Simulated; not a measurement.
NiN$_{6}$H$_{18}$ (charge +7): single-point calculation

- system: NiN$_{6}$H$_{18}$, charge +7, multiplicity 2
- method: UKS revPBE0-d3bjatm/STO-3G

Some settings of this run were made unusual or wrong on purpose. The geometry comes from this level: PBE-D4/def2-SVP. Figures and captions count atoms from 1; the log counts them from 0 in places.

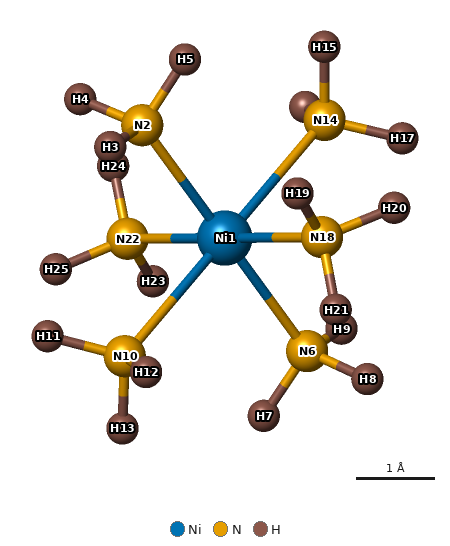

The structure as given in the input (ball-and-stick view, seen at a tilt; atoms are numbered from 1 in the order of the input). Sticks mark near contacts. Bond lengths as drawn: H–N 1.04 Å and N–Ni 2.01 to 2.27 Å.

### The input
```yaml
crystal:
  periodic: [false, false, false]
  atoms:
    - {symbol: Ni, position_ang: [0.000177, 0.000730, 0.000370]}
    - {symbol: N, position_ang: [0.021330, 0.012030, 2.008962]}
    - {symbol: H, position_ang: [0.875834, 0.448523, 2.403067]}
    - {symbol: H, position_ang: [-0.018747, -0.926441, 2.448511]}
    - {symbol: H, position_ang: [-0.772750, 0.530865, 2.428516]}
    - {symbol: N, position_ang: [-0.016835, -0.009361, -2.008355]}
    - {symbol: H, position_ang: [0.758291, -0.557511, -2.426045]}
    - {symbol: H, position_ang: [0.060900, 0.927083, -2.447155]}
    - {symbol: H, position_ang: [-0.886147, -0.412999, -2.405046]}
    - {symbol: N, position_ang: [2.269636, -0.021474, 0.005862]}
    - {symbol: H, position_ang: [2.696972, -0.587521, 0.762125]}
    - {symbol: H, position_ang: [2.714574, 0.907744, 0.120125]}
    - {symbol: H, position_ang: [2.711390, -0.395525, -0.854060]}
    - {symbol: N, position_ang: [-2.270441, 0.017786, -0.007619]}
    - {symbol: H, position_ang: [-2.715374, 0.348787, 0.868147]}
    - {symbol: H, position_ang: [-2.711263, -0.906817, -0.166595]}
    - {symbol: H, position_ang: [-2.699141, 0.617248, -0.736886]}
    - {symbol: N, position_ang: [0.017895, 2.008592, -0.002623]}
    - {symbol: H, position_ang: [0.195913, 2.439304, 0.923842]}
    - {symbol: H, position_ang: [-0.879243, 2.422978, -0.317858]}
    - {symbol: H, position_ang: [0.743742, 2.416346, -0.621357]}
    - {symbol: N, position_ang: [-0.021452, -2.007047, 0.004008]}
    - {symbol: H, position_ang: [-0.217663, -2.437159, -0.919061]}
    - {symbol: H, position_ang: [-0.737582, -2.412205, 0.635662]}
    - {symbol: H, position_ang: [0.879972, -2.423943, 0.303453]}
basis:
  gaussian: {orbitals: STO-3G}
total_charge: 7
magnetization: {spin_polarized: true, initial_magnetization: 1}
hamiltonian: {xc: {name: revPBE0}, dispersion: d3bjatm}
scf: {omitted_lower_state_checks: [starts]}
output: {forces: true}
```

Machine: 6 threads of Intel Xeon @ 2.70GHz, 180 GiB of memory available, shared host.

Launch command:
```bash
dft run in.yaml --threads 6 --pin off --events-out ev --progress --plain --max-ram 7833MiB
```

### What the program printed
```
Functional definition: revPBE0
  name "revPBE0"
  cite "Zhang & Yang, Phys. Rev. Lett. 80, 890 (1998) doi:10.1103/PhysRevLett.80.890"
  cite "Adamo & Barone, J. Chem. Phys. 110, 6158 (1999) doi:10.1063/1.478522"
  cite "Perdew, Burke & Ernzerhof, Phys. Rev. Lett. 77, 3865 (1996) doi:10.1103/PhysRevLett.77.3865"
  parameter a = 0.25
  parameter kappa = 1.245
  parameter beta = 0.06672455060314922
  exchange = (1 - a)*pbe_x(kappa = kappa, mu = beta*pi^2/3) + a*exact_x
  correlation = pbe_c(beta = beta)
these checks for a lower state are left out or cut short: starts
835 factors; integrals over basis functions are off by at most 4.4e-4 eV
mean field evaluation 1: about -49475.6504 eV, gradient 1.2e2 eV
mean field evaluation 2: about -49349.0933 eV, gradient 1.0e2 eV
mean field evaluation 4: about -49398.5847 eV, gradient 1.1e2 eV
mean field evaluation 8: about -49547.9128 eV, gradient 1.2e1 eV
mean field evaluation 16: about -49552.1274 eV, gradient 4.7e-1 eV
mean field -49552.14655566 eV, -1821.0077982691 hartree, gradient 9.8e-7 eV, S^2 2.651179; 0 other end points of the search recorded, 0 dependent functions left out
the calculation of the forces begins
reference -49552.14658906 eV, -1821.0077994968 hartree; 41, 40 occupied and 25, 26 virtual orbitals, 835 factors
Total energy: -49553.46790362 eV, -1821.0563569111 hartree
Atom 0 at     0.000177     0.000730     0.000370 Å, force     0.001603     0.002651     0.003518 eV/Å
Atom 1 at     0.021330     0.012030     2.008962 Å, force    -0.011171    -0.306140    -2.122887 eV/Å
Atom 2 at     0.875834     0.448523     2.403067 Å, force     2.010869     1.227485     1.513185 eV/Å
Atom 3 at    -0.018747    -0.926441     2.448511 Å, force    -0.088883    -2.319531     1.425490 eV/Å
Atom 4 at    -0.772750     0.530865     2.428516 Å, force    -1.850643     1.442353     1.542113 eV/Å
Atom 5 at    -0.016835    -0.009361    -2.008355 Å, force     0.046293     0.301066     2.123509 eV/Å
Atom 6 at     0.758291    -0.557511    -2.426045 Å, force     1.796205    -1.513741    -1.531252 eV/Å
Atom 7 at     0.060900     0.927083    -2.447155 Å, force     0.165644     2.316682    -1.425235 eV/Å
Atom 8 at    -0.886147    -0.412999    -2.405046 Å, force    -2.057035    -1.140595    -1.526090 eV/Å
Atom 9 at     2.269636    -0.021474     0.005862 Å, force     1.778435    -0.014970     0.049281 eV/Å
Atom 10 at     2.696972    -0.587521     0.762125 Å, force     0.809444    -2.282622     3.028781 eV/Å
Atom 11 at     2.714574     0.907744     0.120125 Å, force     0.873076     3.776026     0.445922 eV/Å
Atom 12 at     2.711390    -0.395525    -0.854060 Å, force     0.864886    -1.510649    -3.492873 eV/Å
Atom 13 at    -2.270441     0.017786    -0.007619 Å, force    -1.781460     0.004619    -0.056637 eV/Å
Atom 14 at    -2.715374     0.348787     0.868147 Å, force    -0.877071     1.344018     3.559862 eV/Å
Atom 15 at    -2.711263    -0.906817    -0.166595 Å, force    -0.856081    -3.752388    -0.622477 eV/Å
Atom 16 at    -2.699141     0.617248    -0.736886 Å, force    -0.813668     2.422014    -2.917732 eV/Å
Atom 17 at     0.017895     2.008592    -0.002623 Å, force     0.162156    -1.922557     0.238943 eV/Å
Atom 18 at     0.195913     2.439304     0.923842 Å, force     0.349412     1.424584     2.190859 eV/Å
Atom 19 at    -0.879243     2.422978    -0.317858 Å, force    -2.079186     1.582641    -0.852625 eV/Å
Atom 20 at     0.743742     2.416346    -0.621357 Å, force     1.592474     1.492290    -1.597906 eV/Å
Atom 21 at    -0.021452    -2.007047     0.004008 Å, force    -0.171510     1.925940    -0.232051 eV/Å
Atom 22 at    -0.217663    -2.437159    -0.919061 Å, force    -0.386860    -1.425248    -2.184441 eV/Å
Atom 23 at    -0.737582    -2.412205     0.635662 Å, force    -1.568433    -1.484464     1.629364 eV/Å
Atom 24 at     0.879972    -2.423943     0.303453 Å, force     2.091503    -1.589462     0.811377 eV/Å
Dipole moment:    -0.000747    -0.001863    -0.001139 e Å
Checks for a lower state left out: starts
```

### Outcome

- outcome: converged
- total energy: −49553.4679 eV
- mean-field energy: −49552.1466 eV
- dispersion energy: −1.3213 eV
- ⟨S²⟩: 2.651
- SCF solution under orbital rotations: stable
- largest force (length of the vector): 3.905 eV/Å
- wall time: 7.5 s (CPU time 37 s)
- peak memory: 0.61 GiB

### What went wrong

This input holds a deliberate fault: charge. The run converged all the same; its numbers are those of the faulty input and shouldn't be used. A multiply charged ion in the gas phase: its levels are not those in solution or in a crystal. ⟨S²⟩ is 2.65 against 0.75 for a pure state: the solution is spin-contaminated.
